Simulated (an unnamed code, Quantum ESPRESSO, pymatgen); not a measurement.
# NiS (Millerite): a ladder of relaxations against experiment, part 2 of 2

A determination of NiS (Millerite) (Canadian Mineralogist 12 253 1974; from the Crystallography Open Database) has the symmetry R3m by its coordinates and, in the standard setting, a = 9.6190 Å, c = 3.1499 Å; the temperature isn't stated. Of 1 other database entry left by a screen for date, conditions and known doubts (one for each paper, copies merged, outliers from papers on other subjects dropped), 1 agrees within 0.3 % on the edges; its volume differs by -0.5 %. The database also has entries of this formula in P6_3/mmc and P6_3mc, which weren't examined. The calculations give a static lattice, without the thermal and zero-point expansion that the measured cell holds, so a cell somewhat smaller than measured can be the better one. How near does each level of theory come, and at what cost?

Plane-wave DFT relaxations.

So far, conv a (Å): step 2 (PBEsol, the base run) 9.41; step 3 (LDA) 9.32.

## 4. PBEsol+U (Ni 6 eV)

Level of this step: DFT, PBEsol+U, plane waves, PAW files of the set soft_1, scalar-relativistic, ferromagnetic start, cell and ions relaxed at zero pressure, no thermal or zero-point expansion; PAW set soft_1 (unnamed code).

A Hubbard U on the d shell shifts its levels and weakens its share in the bonds.

input.yaml reads:

```yaml
crystal:
  lattice:
    - [4.8095, 2.7767661197, 1.0499666667]
    - [-4.8095, 2.7767661197, 1.0499666667]
    - [0.0, -5.5535322393, 1.0499666667]
  atoms:
    - { symbol: Ni, position: [0.00019, 0.26362, 0.00019], spin: 1.0 }
    - { symbol: Ni, position: [0.00019, 0.00019, 0.26362], spin: 1.0 }
    - { symbol: Ni, position: [0.26362, 0.00019, 0.00019], spin: 1.0 }
    - { symbol: S, position: [0.7288, 0.3916, 0.7288] }
    - { symbol: S, position: [0.7288, 0.7288, 0.3916] }
    - { symbol: S, position: [0.3916, 0.7288, 0.7288] }
magnetization:
  spin_polarized: true
kpoints:
  mp_grid: { grid: [9, 9, 9] }
scf:
  occupations: { method: fermi_dirac, width: 0.05 }
hamiltonian:
  xc: pbesol
  pseudopotentials: { kind: paw, paw: { folder: soft_1 }, xc_functional: pbe }
  hubbard:
    sites: [{ species: Ni, l: d, u_eff: 6.0 }]
    projectors: ortho-atomic
relax:
  f_tol: 0.01
  max_steps: 60
  cell: { stress_tol: 0.02 }
output:
  forces: true
  stress: true
```

Started as:

```sh
$ dft run input.yaml --threads 4 --pin off --max-ram 10240MiB --backend cpu --events-out ev --progress --plain --runs-dir out
```

Numbers of over 12 decimals in the logs are rounded to 6 here.

The log of the run:

```text
[...]
Crystal: 6 atoms, lattice volume = 84.133 Å³
Basis set: ecut = 420 eV, 1659 PW (Γ), exchange–correlation on 80×80×80 points (8 copies of the dense FFT grid, shifted against one another)
Bands: 45, of which v1, the nominal top of the filled ones, is band 36 counted from 1 (35 counted from 0)
Symmetry: 6 space group operations
[...]
- [-1.1911585251146922e-19, -5.529440, 1.071161]
  atoms:
    - { symbol: Ni, position: [0.00607886, 0.267456, 0.00607886] }
    - { symbol: Ni, position: [0.00607886, 0.00607886, 0.267456] }
    - { symbol: Ni, position: [0.267456, 0.00607886, 0.00607886] }
    - { symbol: S, position: [0.724419, 0.384748, 0.724419] }
    - { symbol: S, position: [0.724419, 0.724419, 0.384748] }
    - { symbol: S, position: [0.384748, 0.724419, 0.724419] }
[key lines of the parts left out:]
SCF converged after 11 iterations
Magnetization: -2.1373 μB (34.9313 up, 37.0687 down)
Free energy (F): -20064.469506 eV
Fermi energy:    11.345407 eV
P = ⅓ Tr σ = -0.0032 GPa (-0.032 kbar)
```

Run time: 5.2 min. Hardware: 4 threads of Arm Neoverse V2, shared host; peak memory 2.6 GiB.

Conventional cell: a = 9.5773 Å (-0.43 %), c = 3.2135 Å (+2.02 %); volume 14.181 Å³ an atom; total moment 2.14 μB a primitive cell.

PBEsol+U (Ni 6 eV): volume error +1.1 %, against -6.0 % for PBEsol; the edges move by 3.87 % at most. The moment changes too, from 0.00 to 2.14 μB, and moment and volume are coupled.

## 5. r2SCAN

The meta-GGA r2SCAN adds the kinetic-energy density and is more flexible than a GGA; it wants a higher cutoff. The cutoff is 500 eV.

input.yaml, as its differences from that of step 4:

```diff
@@ -19,7 +19,4 @@
 hamiltonian:
-  xc: pbesol
-  pseudopotentials: { kind: paw, paw: { folder: soft_1 }, xc_functional: pbe }
-  hubbard:
-    sites: [{ species: Ni, l: d, u_eff: 6.0 }]
-    projectors: ortho-atomic
+  xc: r2scan
+  pseudopotentials: { kind: paw, paw: { folder: soft_1 } }
 relax:
```

The log of the run:

```text
[...]
Crystal: 6 atoms, lattice volume = 84.133 Å³
Basis set: ecut = 500 eV, 2145 PW (Γ), exchange–correlation on 180×180×180 points (64 copies of the dense FFT grid, shifted against one another)
Bands: 45, of which v1, the nominal top of the filled ones, is band 36 counted from 1 (35 counted from 0)
Symmetry: 6 space group operations
[...]
- [-4.757038, 2.746477, 1.042860]
    - [0, -5.492954, 1.042860]
  atoms:
    - { symbol: Ni, position: [0.00289371, 0.265590, 0.00289371] }
    - { symbol: Ni, position: [0.00289371, 0.00289371, 0.265590] }
    - { symbol: Ni, position: [0.265590, 0.00289371, 0.00289371] }
    - { symbol: S, position: [0.725920, 0.389983, 0.725920] }
    - { symbol: S, position: [0.725920, 0.725920, 0.389983] }
    - { symbol: S, position: [0.389983, 0.725920, 0.725920] }
[key lines of the parts left out:]
SCF converged after 17 iterations
Magnetization: 0.0000 μB (36.0000 up, 36.0000 down)
Free energy (F): -20256.022954 eV
Fermi energy:    12.650267 eV
P = ⅓ Tr σ = -0.0125 GPa (-0.125 kbar)
```

It took 4.6 min on 4 threads; peak memory 1.1 GiB.

The PAW files were generated with PBE; the program regenerates their frozen core for this functional.

Conventional cell: a = 9.5141 Å (-1.09 %), c = 3.1286 Å (-0.68 %); volume 13.625 Å³ an atom; the starting moments died out.

r2SCAN: volume error -2.8 %, against -6.0 % for PBEsol; the edges move by 1.13 % at most.

## 6. All runs together

| run | Δa (%) | Δc (%) | c/a | ΔV (%) | largest atom shift from the start (Å) | wall time |
| --- | --- | --- | --- | --- | --- | --- |
| PBEsol | -2.16 | -1.78 | 0.3287 | -6.0 | 0.012 | 2.3 min |
| LDA | -3.16 | -2.54 | 0.3296 | -8.6 | 0.012 | 2.1 min |
| PBEsol+U (Ni 6 eV) | -0.43 | +2.02 | 0.3355 | +1.1 | 0.022 | 5.2 min |
| r2SCAN | -1.09 | -0.68 | 0.3288 | -2.8 | 0.010 | 4.6 min |

The measured c/a is 0.3275. Shifts are changes of fractional coordinates times the final cell. The unnamed code times are on 4 threads of Arm Neoverse V2, shared host.

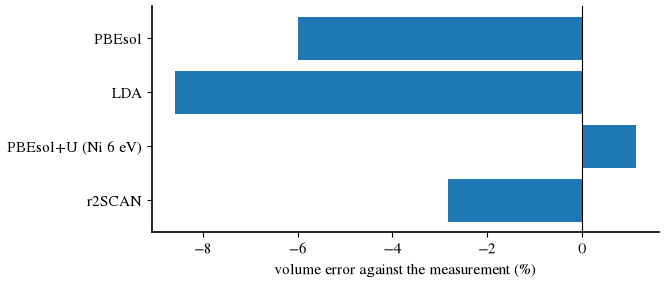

Volume error of each run; bars to the left are cells smaller than measured.

## 7. Summary of results

```
measured volume                            : 14.022 Å³ an atom
range over the levels shown, base settings : -8.6 to +1.1 %
a, PBEsol+U (Ni 6 eV)                      : 9.5773 Å (measured 9.6190 Å)
c, PBEsol+U (Ni 6 eV)                      : 3.2135 Å (measured 3.1499 Å)
```

In words: Among the levels shown here at base settings, nearest the measured volume is PBEsol+U (Ni 6 eV) (+1.1 %) and furthest LDA (-8.6 %). Thermal and zero-point motion add to the measured volume, from a few tenths of a percent in stiff or open networks to a few percent in soft salts, soft metals and crystals of the lightest elements, and a static lattice lacks it, so the fair target lies somewhat below the measured value, by an amount that wasn't calculated. The other entries differ from the reference by up to 0.5 % in volume. The order among levels that lie close together is therefore not settled, and convergence was looked at for the base level at most. PBEsol adds 2.6 points of volume to LDA, and both lie below the measurement. The error isn't isotropic: the best volume hides -0.4 % on a and +2.0 % on c. The U moves the volume by +7.1 points, the total moment from 0.00 to 2.14 μB and the absolute one from 0.00 to 2.77 μB; what a given U does depends on the projectors. All magnetic runs start ferromagnetic and no other order was tried. Where the real compound is an antiferromagnet or a paramagnet, as most 3d oxides, halides and chalcogenides are, the errors mix the functional with the wrong order and are no fair test of it. No denser mesh was run at the base level, so convergence in that isn't shown. Among the unnamed-code levels shown, wall times run from 2.1 min (LDA) to 5.2 min (PBEsol+U (Ni 6 eV)); they depend on the number of relaxation steps and on a shared host as well as on the functional. The series held 16 more runs that this account leaves out, of which 6 used unsound settings on purpose and 3 others didn't finish. A further level at base settings is among them, so «nearest», «furthest» and the ranges hold for the levels shown alone.

[Logs are printed without paths, hosts, clocks, repeated set-up lines and the standing remarks that a program may print on its own settings, such as how far it seeks lower states.]

[Hosts, paths, dates, database ids (printed as entryN), source tags and the programs' standing remarks are cut or masked in the printed files.]

[Quantum ESPRESSO's closing line is left out.]

[This study's Quantum ESPRESSO runs used version 7.5.]
